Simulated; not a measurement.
**BGe (quartet): one geometry, many settings at distance Ge1–B2 = 6.771 Å**

What do other methods and options give for BGe (quartet) at this geometry, and how long do they take?

The runs use an electronic-structure code, Gaussian basis; the settings change from run to run.

16 further runs of the same task are left out: 1 for a known fault of the program, 11 that didn't finish, 4 set aside as unsound or not needed.

**1. The system**

The geometry derives from a PBE0/def2-TZVP stationary point (not a proven minimum). One bond is set to the value named and the two fragments are kept rigid. No spin-orbit coupling is included. The filled d shell of Ge may be among the frozen orbitals whatever the setting's name suggests; the logs give the count.

2 atoms, charge 0, spin multiplicity 4.

Atoms are counted from 1 here; the program's logs count them from 0.

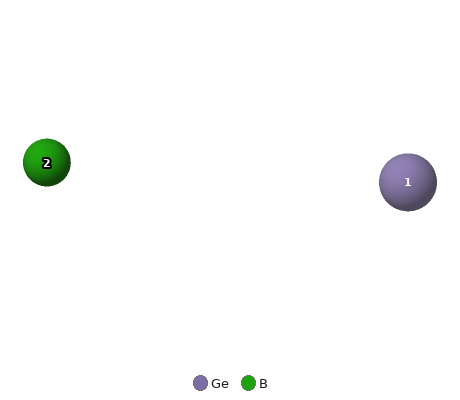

The geometry (germanium purple, boron green); atoms are numbered from 1 in the order of the file.

**2. NEVPT4(SD)(7,6)/6-31G**

in.yaml

```yaml
crystal:
  periodic: [false, false, false]
  atoms:
    - {symbol: Ge, position_ang: [0.000000, 0.000000, 0.000000]}
    - {symbol: B, position_ang: [0.000000, 0.000000, 6.771000]}
basis:
  gaussian: {orbitals: 6-31G, point_charges: [{charge: -1.00, position_ang: [2.944, -0.521, -0.415]}]}
magnetization: {spin_polarized: false, initial_magnetization: 3}
correlation: {method: fic_nevpt4_sd, electrons: outside_noble_gas, active_space: {window: {electrons: 7, orbitals: 6}}}
scf: {lower_state_search: off}
```

Started as:

```console
> dft run in.yaml --threads 1 --pin off --events-out ev --progress --plain --max-ram 2393MiB
```

The program printed:

```text
Functional definition: HF
  name "HF"
  cite "Fock, Z. Phys. 61, 126 (1930) doi:10.1007/BF01340294"
  parent pbe
  exchange = exact_x
  correlation = 0
these checks for a lower state are left out or cut short: stability, starts, cluster_reference, orbital_swaps, neighbouring_geometries, increment
376 factors; integrals over basis functions are off by at most 6.2e-4 eV
mean field evaluation 1: about -57130.7533 eV, gradient 5.3e0 eV
mean field evaluation 2: about -57130.7536 eV, gradient 5.3e0 eV
mean field evaluation 4: about -57131.3236 eV, gradient 1.1e0 eV
mean field evaluation 8: about -57131.3374 eV, gradient 2.2e-1 eV
mean field evaluation 16: about -57131.3380 eV, gradient 7.4e-2 eV
mean field evaluation 32: about -57131.3382 eV, gradient 5.4e-4 eV
mean field -57131.33838611 eV, -2099.5379606774 hartree, gradient 1.4e-6 eV, S^2 3.750000; 0 other end points of the search recorded, 0 dependent functions left out
reference -57131.33838611 eV, -2099.5379606774 hartree; 20, 17 occupied and 18, 21 virtual orbitals, 376 factors
state -57131.84100994 eV, -2099.5564317626 hartree
state -57131.84100994 eV, -2099.5564317626 hartree; corrected -57132.96947813 eV, -2099.5979022038 hartree
Total energy: -57132.96947813 eV, -2099.5979022038 hartree
Checks for a lower state left out: stability, starts, cluster_reference, orbital_swaps, neighbouring_geometries, increment
```

It took 2.5 s on 1 thread of Arm Neoverse N1, shared host.

From the report: 90 determinants; active occupations 2.00, 1.93, 1.00, 1.00, 1.00, 0.07.

**3. CCSDT on UHF/cc-pVDZ**

in.yaml

```yaml
crystal:
  periodic: [false, false, false]
  atoms:
    - {symbol: Ge, position_ang: [0.000000, 0.000000, 0.000000]}
    - {symbol: B, position_ang: [0.000000, 0.000000, 6.771000]}
basis:
  gaussian: {orbitals: cc-pVDZ}
magnetization: {spin_polarized: true, initial_magnetization: 3}
correlation: {method: ccsdt, electrons: outside_noble_gas}
```

The command is unchanged.

The program printed:

```text
Functional definition: HF
  name "HF"
  cite "Fock, Z. Phys. 61, 126 (1930) doi:10.1007/BF01340294"
  parent pbe
  exchange = exact_x
  correlation = 0
713 factors; integrals over basis functions are off by at most 5.1e-8 eV
mean field evaluation 1: about -57132.8210 eV, gradient 8.8e0 eV
mean field evaluation 2: about -57132.8225 eV, gradient 8.8e0 eV
mean field evaluation 4: about -57133.4784 eV, gradient 4.6e0 eV
mean field evaluation 8: about -57133.4788 eV, gradient 4.6e0 eV
mean field evaluation 16: about -57139.0616 eV, gradient 1.5e-6 eV
mean field evaluation 32: about -57124.4203 eV, gradient 2.5e1 eV
mean field evaluation 64: about -57139.0588 eV, gradient 7.7e-3 eV
mean field evaluation 96: about -57139.0591 eV, gradient 1.3e-2 eV
mean field evaluation 128: about -57139.0546 eV, gradient 3.1e-1 eV
mean field evaluation 160: about -57139.0533 eV, gradient 5.9e-2 eV
mean field evaluation 192: about -57139.0603 eV, gradient 2.1e-2 eV
mean field evaluation 224: about -57139.0611 eV, gradient 9.0e-3 eV
mean field evaluation 256: about -57139.0610 eV, gradient 3.4e-3 eV
mean field evaluation 288: about -57139.0448 eV, gradient 3.1e-1 eV
mean field evaluation 320: about -57139.0577 eV, gradient 2.1e-2 eV
mean field evaluation 352: about -57135.1352 eV, gradient 9.0e0 eV
mean field evaluation 384: about -57136.3676 eV, gradient 7.1e-1 eV
mean field evaluation 416: about -57139.0578 eV, gradient 9.4e-6 eV
mean field evaluation 448: about -57139.0551 eV, gradient 2.0e-2 eV
mean field evaluation 480: about -57139.0589 eV, gradient 5.0e-4 eV
mean field evaluation 512: about -57136.4460 eV, gradient 7.5e-2 eV
mean field evaluation 544: about -57136.4135 eV, gradient 2.5e-1 eV
mean field evaluation 576: about -57136.4124 eV, gradient 3.3e-1 eV
mean field evaluation 608: about -57135.8464 eV, gradient 6.3e-4 eV
mean field evaluation 640: about -57135.1413 eV, gradient 9.0e0 eV
mean field evaluation 672: about -57139.0589 eV, gradient 1.0e-3 eV
mean field evaluation 704: about -57139.0572 eV, gradient 1.6e-1 eV
mean field evaluation 736: about -57138.9774 eV, gradient 2.1e0 eV
mean field evaluation 768: about -57136.4534 eV, gradient 2.4e-4 eV
mean field evaluation 800: about -57136.2494 eV, gradient 2.9e0 eV
mean field evaluation 832: about -57136.4398 eV, gradient 8.2e-1 eV
mean field evaluation 864: about -57136.4531 eV, gradient 4.3e-2 eV
mean field evaluation 896: about -57136.4466 eV, gradient 9.1e-3 eV
mean field evaluation 928: about -57135.1496 eV, gradient 8.8e0 eV
mean field evaluation 960: about -57139.0578 eV, gradient 7.1e-3 eV
mean field evaluation 992: about -57139.0550 eV, gradient 3.2e-3 eV
mean field evaluation 1024: about -57136.4527 eV, gradient 1.5e-1 eV
mean field evaluation 1056: about -57136.4529 eV, gradient 1.2e-1 eV
mean field evaluation 1088: about -57136.4533 eV, gradient 2.6e-2 eV
mean field evaluation 1120: about -57136.4505 eV, gradient 3.2e-2 eV
mean field evaluation 1152: about -57138.6137 eV, gradient 5.4e0 eV
mean field evaluation 1184: about -57139.0549 eV, gradient 9.7e-2 eV
mean field evaluation 1216: about -57139.0565 eV, gradient 2.5e-1 eV
mean field evaluation 1248: about -57139.0616 eV, gradient 2.6e-4 eV
mean field evaluation 1280: about -57136.1539 eV, gradient 4.1e0 eV
mean field evaluation 1312: about -57136.3974 eV, gradient 1.1e0 eV
mean field evaluation 1344: about -57136.4162 eV, gradient 2.7e-1 eV
mean field evaluation 1376: about -57135.7665 eV, gradient 1.3e0 eV
mean field evaluation 1408: about -57134.7913 eV, gradient 9.9e0 eV
mean field evaluation 1440: about -57139.0589 eV, gradient 7.2e-3 eV
mean field evaluation 1472: about -57139.0578 eV, gradient 4.9e-4 eV
mean field evaluation 1504: about -57136.4148 eV, gradient 2.8e-1 eV
mean field evaluation 1536: about -57136.4162 eV, gradient 2.5e-1 eV
mean field evaluation 1568: about -57136.4502 eV, gradient 1.3e-1 eV
mean field evaluation 1600: about -57136.4501 eV, gradient 1.3e-1 eV
mean field evaluation 1632: about -57135.8463 eV, gradient 3.6e-2 eV
mean field evaluation 1664: about -57135.8464 eV, gradient 1.2e-4 eV
mean field evaluation 1696: about -57139.0589 eV, gradient 4.4e-3 eV
mean field evaluation 1728: about -57139.0615 eV, gradient 2.0e-2 eV
mean field evaluation 1760: about -57139.0578 eV, gradient 2.8e-3 eV
mean field evaluation 1792: about -57136.4534 eV, gradient 4.0e-3 eV
mean field evaluation 1824: about -57136.4534 eV, gradient 2.8e-3 eV
mean field evaluation 1856: about -57136.4507 eV, gradient 2.8e-3 eV
mean field evaluation 1888: about -57136.4466 eV, gradient 8.6e-4 eV
mean field evaluation 1920: about -57135.8463 eV, gradient 1.5e-3 eV
mean field evaluation 1952: about -57139.0238 eV, gradient 3.9e-1 eV
mean field -57139.06162683 eV, -2099.8217845389 hartree, gradient 1.2e-6 eV, S^2 3.766330; 38 other end points of the search recorded, 0 dependent functions left out
determinant -57139.06162683 eV, -2099.8217845389 hartree, with singles and doubles -57142.18829550 eV, -2099.9366874932 hartree
determinant -57139.05892135 eV, -2099.8216851146 hartree, with singles and doubles -57142.18582891 eV, -2099.9365968476 hartree
determinant -57139.05889785 eV, -2099.8216842510 hartree, with singles and doubles -57142.18580775 eV, -2099.9365960701 hartree
determinant -57139.05787064 eV, -2099.8216465015 hartree, with singles and doubles -57142.18489010 eV, -2099.9365623470 hartree
determinant -57139.05784650 eV, -2099.8216456144 hartree, with singles and doubles -57142.18486886 eV, -2099.9365615667 hartree
determinant -57139.05508586 eV, -2099.8215441629 hartree, with singles and doubles -57142.18239579 eV, -2099.9364706829 hartree
determinant -57139.05504519 eV, -2099.8215426682 hartree, with singles and doubles -57142.18223752 eV, -2099.9364648666 hartree
determinant -57136.45341509 eV, -2099.7259345255 hartree, with singles and doubles -57138.35641245 eV, -2099.7958683884 hartree
determinant -57136.45340211 eV, -2099.7259340484 hartree, with singles and doubles -57138.35665254 eV, -2099.7958772117 hartree
determinant -57136.45327115 eV, -2099.7259292358 hartree, with singles and doubles -57138.35621784 eV, -2099.7958612369 hartree
determinant -57136.45065593 eV, -2099.7258331283 hartree, with singles and doubles -57138.35406284 eV, -2099.7957820418 hartree
determinant -57136.45063159 eV, -2099.7258322339 hartree, with singles and doubles -57138.35403833 eV, -2099.7957811413 hartree
determinant -57136.45049829 eV, -2099.7258273350 hartree, with singles and doubles -57138.35363601 eV, -2099.7957663562 hartree
determinant -57136.44957782 eV, -2099.7257935083 hartree, with singles and doubles -57138.35305736 eV, -2099.7957450912 hartree
determinant -57136.44955328 eV, -2099.7257926067 hartree, with singles and doubles -57138.35303376 eV, -2099.7957442240 hartree
determinant -57136.44939743 eV, -2099.7257868792 hartree, with singles and doubles -57138.35260951 eV, -2099.7957286331 hartree
determinant -57136.44661055 eV, -2099.7256844633 hartree, with singles and doubles -57138.34998453 eV, -2099.7956321670 hartree
determinant -57135.84640377 eV, -2099.7036272709 hartree, with singles and doubles -57137.96833966 eV, -2099.7816069766 hartree
determinant -57135.84628995 eV, -2099.7036230883 hartree, with singles and doubles -57137.96716534 eV, -2099.7815638211 hartree
determinant -57139.06162683 eV, -2099.8217845389 hartree, with singles and doubles -57142.18913436 eV, -2099.9367183208 hartree
determinant -57139.05892135 eV, -2099.8216851146 hartree, with singles and doubles -57142.18670512 eV, -2099.9366290479 hartree
determinant -57139.05889785 eV, -2099.8216842510 hartree, with singles and doubles -57142.18669153 eV, -2099.9366285483 hartree
determinant -57139.05787064 eV, -2099.8216465015 hartree, with singles and doubles -57142.18577326 eV, -2099.9365948026 hartree
determinant -57139.05784650 eV, -2099.8216456144 hartree, with singles and doubles -57142.18574366 eV, -2099.9365937149 hartree
determinant -57139.05508586 eV, -2099.8215441629 hartree, with singles and doubles -57142.18330578 eV, -2099.9365041244 hartree
determinant -57139.05504519 eV, -2099.8215426682 hartree, with singles and doubles -57142.18316977 eV, -2099.9364991262 hartree
15 core orbitals not correlated: weight in the atoms' cores, before any rotation towards them, 1.000 or more for the frozen orbitals, at most 0.000 for the correlated occupied ones
reference -57139.06162683 eV, -2099.8217845389 hartree; 5, 2 occupied and 21, 24 virtual orbitals, 713 factors
second order -2.08693097 eV of doubles, -0.00000000 eV of singles
cycle   1  -2.73762113 eV  change   -6.5e-1 eV  update   8.1e-2
cycle   2  -3.14948454 eV  change   -4.1e-1 eV  update   3.8e-2
cycle   3  -3.18523629 eV  change   -3.6e-2 eV  update   8.4e-3
cycle   4  -3.18795320 eV  change   -2.7e-3 eV  update   1.5e-3
cycle   5  -3.18525550 eV  change    2.7e-3 eV  update   3.2e-4
cycle   6  -3.18585139 eV  change   -6.0e-4 eV  update   1.5e-4
cycle   7  -3.18608719 eV  change   -2.4e-4 eV  update   1.3e-4
cycle   8  -3.18603611 eV  change    5.1e-5 eV  update   1.3e-4
cycle   9  -3.18583821 eV  change    2.0e-4 eV  update   1.2e-4
cycle  10  -3.18600270 eV  change   -1.6e-4 eV  update   1.2e-4
cycle  11  -3.18600494 eV  change   -2.2e-6 eV  update   1.1e-4
cycle  12  -3.18602737 eV  change   -2.2e-5 eV  update   8.2e-5
cycle  13  -3.18602783 eV  change   -4.7e-7 eV  update   5.6e-5
cycle  14  -3.18603894 eV  change   -1.1e-5 eV  update   3.4e-5
cycle  15  -3.18603892 eV  change    1.6e-8 eV  update   1.8e-5
cycle  16  -3.18603198 eV  change    6.9e-6 eV  update   1.4e-5
cycle  17  -3.18603169 eV  change    2.9e-7 eV  update   1.5e-5
cycle  18  -3.18603298 eV  change   -1.3e-6 eV  update   3.9e-5
cycle  19  -3.18603423 eV  change   -1.2e-6 eV  update   5.9e-5
cycle  20  -3.18603426 eV  change   -3.2e-8 eV  update   5.4e-5
cycle  21  -3.18603360 eV  change    6.6e-7 eV  update   6.5e-5
cycle  22  -3.18603327 eV  change    3.3e-7 eV  update   1.2e-4
cycle  23  -3.18603319 eV  change    7.5e-8 eV  update   1.2e-4
cycle  24  -3.18603323 eV  change   -4.3e-8 eV  update   5.8e-5
cycle  25  -3.18603327 eV  change   -3.8e-8 eV  update   2.6e-5
cycle  26  -3.18603335 eV  change   -7.6e-8 eV  update   1.1e-5
cycle  27  -3.18603333 eV  change    1.8e-8 eV  update   1.6e-6
cycle  28  -3.18603330 eV  change    2.9e-8 eV  update   3.1e-6
cycle  29  -3.18603332 eV  change   -2.0e-8 eV  update   1.2e-6
cycle  30  -3.18603335 eV  change   -2.5e-8 eV  update   2.7e-6
cycle  31  -3.18603336 eV  change   -1.4e-8 eV  update   1.2e-6
cycle  32  -3.18603334 eV  change    2.2e-8 eV  update   3.1e-7
Total energy: -57142.24766017 eV, -2099.9388691045 hartree
```

Wall time 49 s (1 thread of Arm Neoverse N1, shared host).

From the report: ⟨S²⟩ of the determinant 3.766 (pure quartet: 3.75); correlation -3.1860 eV; T1 0.009; largest double amplitude 0.13.

**4. CCSD(T)/def2-mTZVP**

in.yaml

```yaml
crystal:
  periodic: [false, false, false]
  atoms:
    - {symbol: Ge, position_ang: [0.000000, 0.000000, 0.000000]}
    - {symbol: B, position_ang: [0.000000, 0.000000, 6.771000]}
basis:
  gaussian: {orbitals: def2-mTZVP}
magnetization: {spin_polarized: false, initial_magnetization: 3}
hamiltonian: {xc: {name: B3LYP}}
correlation: {method: ccsd_t, electrons: outside_noble_gas}
accuracy: high
scf: {omitted_lower_state_checks: [cluster_reference]}
output: {forces: true}
```

Launched as before.

The program printed:

```text
Functional definition: B3LYP
  name "B3LYP"
  cite "Stephens, Devlin, Chabalowski & Frisch, J. Phys. Chem. 98, 11623 (1994) doi:10.1021/j100096a001"
  cite "Becke, Phys. Rev. A 38, 3098 (1988) doi:10.1103/PhysRevA.38.3098"
  cite "Lee, Yang & Parr, Phys. Rev. B 37, 785 (1988) doi:10.1103/PhysRevB.37.785"
  cite "Vosko, Wilk & Nusair, Can. J. Phys. 58, 1200 (1980) doi:10.1139/p80-159"
  parameter a0 = 0.2
  parameter ax = 0.72
  parameter ac = 0.81
  exchange = (1 - a0 - ax)*slater_x + ax*b88_x + a0*exact_x
  correlation = (1 - ac)*vwn_rpa_c + ac*lyp_c
these checks for a lower state are left out or cut short: cluster_reference
784 factors; integrals over basis functions are off by at most 5.2e-8 eV
mean field evaluation 1: about -57182.2151 eV, gradient 1.3e1 eV
mean field evaluation 2: about -57182.2172 eV, gradient 1.3e1 eV
mean field evaluation 4: about -57101.3412 eV, gradient 6.8e1 eV
mean field evaluation 8: about -57188.1536 eV, gradient 5.7e-1 eV
mean field evaluation 16: about -57188.1693 eV, gradient 1.3e-1 eV
mean field evaluation 32: about -57188.1656 eV, gradient 2.0e-8 eV
mean field evaluation 64: about -57188.1681 eV, gradient 3.0e-2 eV
mean field evaluation 96: about -57188.1705 eV, gradient 7.6e-3 eV
mean field evaluation 128: about -57188.1722 eV, gradient 9.9e-3 eV
mean field evaluation 160: about -57188.1719 eV, gradient 2.7e-2 eV
mean field evaluation 192: about -57188.1677 eV, gradient 5.9e-2 eV
mean field evaluation 224: about -57188.1707 eV, gradient 1.1e-2 eV
mean field evaluation 256: about -57151.6259 eV, gradient 4.8e1 eV
mean field -57188.17212067 eV, -2101.6265618992 hartree, gradient 2.0e-10 eV, S^2 3.750000; 14 other end points of the search recorded, 0 dependent functions left out
15 core orbitals not correlated: weight in the atoms' cores, before any rotation towards them, 1.000 or more for the frozen orbitals, at most 0.000 for the correlated occupied ones
reference -57139.31976972 eV, -2099.8312711151 hartree; 5, 2 occupied and 35, 38 virtual orbitals, 784 factors
second order -2.19549027 eV of doubles, -0.18461458 eV of singles
cycle   1  -2.95949995 eV  change   -5.8e-1 eV  update   7.4e-2
cycle   2  -3.26717514 eV  change   -3.1e-1 eV  update   3.3e-2
cycle   3  -3.28983767 eV  change   -2.3e-2 eV  update   7.6e-3
cycle   4  -3.29358511 eV  change   -3.7e-3 eV  update   1.3e-3
cycle   5  -3.29340624 eV  change    1.8e-4 eV  update   3.6e-4
cycle   6  -3.29317758 eV  change    2.3e-4 eV  update   1.2e-4
cycle   7  -3.29324444 eV  change   -6.7e-5 eV  update   7.1e-5
cycle   8  -3.29331710 eV  change   -7.3e-5 eV  update   5.6e-5
cycle   9  -3.29321627 eV  change    1.0e-4 eV  update   4.2e-5
cycle  10  -3.29327288 eV  change   -5.7e-5 eV  update   2.3e-5
cycle  11  -3.29326806 eV  change    4.8e-6 eV  update   9.4e-6
cycle  12  -3.29327318 eV  change   -5.1e-6 eV  update   4.2e-6
cycle  13  -3.29326991 eV  change    3.3e-6 eV  update   1.9e-6
cycle  14  -3.29326932 eV  change    5.9e-7 eV  update   8.4e-7
cycle  15  -3.29327009 eV  change   -7.7e-7 eV  update   4.6e-7
cycle  16  -3.29327008 eV  change    9.2e-9 eV  update   1.9e-7
cycle  17  -3.29326985 eV  change    2.3e-7 eV  update   8.7e-8
cycle  18  -3.29326996 eV  change   -1.1e-7 eV  update   4.0e-8
cycle  19  -3.29326997 eV  change   -1.1e-8 eV  update   2.4e-8
cycle  20  -3.29326968 eV  change    2.9e-7 eV  update   6.3e-8
cycle  21  -3.29326955 eV  change    1.3e-7 eV  update   2.5e-8
cycle  22  -3.29326952 eV  change    2.9e-8 eV  update   7.7e-9
cycle  23  -3.29326951 eV  change    4.0e-9 eV  update   3.5e-9
cycle  24  -3.29326951 eV  change   -1.3e-9 eV  update   2.3e-9
cycle  25  -3.29326952 eV  change   -1.4e-9 eV  update   1.3e-9
cycle  26  -3.29326952 eV  change  -4.0e-10 eV  update  5.8e-10
perturbative correction -0.04956700 eV, -0.0018215537 hartree
the calculation of the forces begins
Total energy: -57142.66260623 eV, -2099.9541180913 hartree
Atom 0 at     0.000000     0.000000     0.000000 Å, force    -0.000000    -0.000000     0.003894 eV/Å
Atom 1 at     0.000000     0.000000     6.771000 Å, force    -0.000000    -0.000000    -0.003894 eV/Å
Dipole moment:     0.000000     0.000000     0.006833 e Å
Checks for a lower state left out: cluster_reference
```

It took 3.5 min on 1 thread of Arm Neoverse N1, shared host.

From the report: correlation -3.3428 eV; T1 0.019; largest double amplitude 0.11. The orbitals are Kohn-Sham ones, so correlation energy and T1 don't compare with those on Hartree-Fock orbitals.

**5. All runs side by side**

Where basis and cores are those of an earlier FCI/cc-pVDZ run (-57142.2403 eV), and the state is the same kind, the miss against it is given.

```csv
level,correlated,functions,energy (eV),from FCI (meV),time
"NEVPT4(SD)(7,6)/6-31G (beside a point charge)",outside noble gas,38,-57132.9695,,2.5 s
CCSDT on UHF/cc-pVDZ,outside noble gas,41,-57142.2477,-7.3,49 s
CCSD(T)/def2-mTZVP (on B3LYP orbitals),outside noble gas,55,-57142.6626,,3.5 min
```

**6. What came out**

| quantity | value |
| --- | --- |
| runs | 3 |
| quickest | NEVPT4(SD)(7,6)/6-31G (beside a point charge), 2.5 s |
| slowest | CCSD(T)/def2-mTZVP (on B3LYP orbitals), 3.5 min |

In words: Total energies in different bases, with other cores or another treatment of relativity can't be set against each other. CCSD(T)/def2-mTZVP (on B3LYP orbitals) took 84 times as long as NEVPT4(SD)(7,6)/6-31G (beside a point charge); the jobs differ in more than the method.
